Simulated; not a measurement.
# ZrN: crystal structure

ZrN in the hexagonal space group P6₃/mmc; a = 3.163 Å and c = 5.441 Å. This is the relaxed structure, by PBEsol.

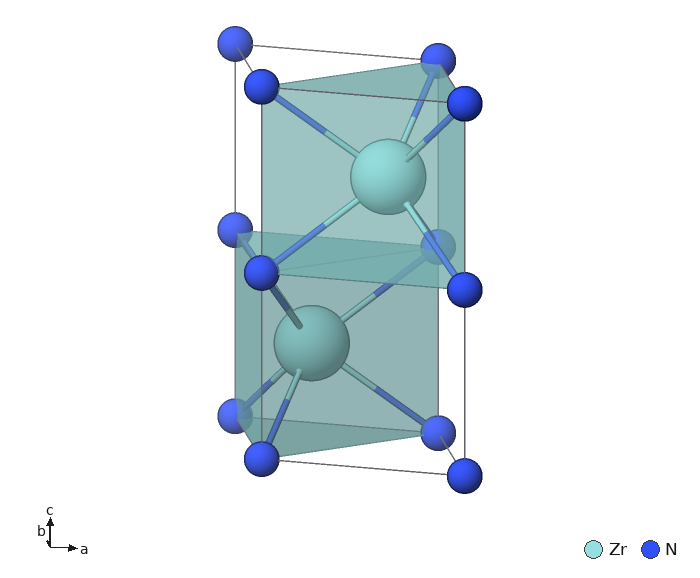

The Zr atoms sit inside the shaded polyhedra. The frame is the conventional cell.

Around each Zr lie six N, at the corners of a regular trigonal prism, 2.28 Å away. The ZrN₆ trigonal prisms share edges and corners with one another. Each N is bound to six Zr. Taken together, the bonds run through the whole crystal in three dimensions.

The conventional cell holds 2 formula units in 47.1 Å³, which makes a density of 7.41 g/cm³. This is not the usual form of ZrN, which has the space group Fm3̄m.

Measured cost: 24 s on 4 threads of Arm Neoverse V1, shared host (cell relaxation, PBEsol, ZrN, 4 atoms, k-mesh 18×18×10, cutoff 420 eV).
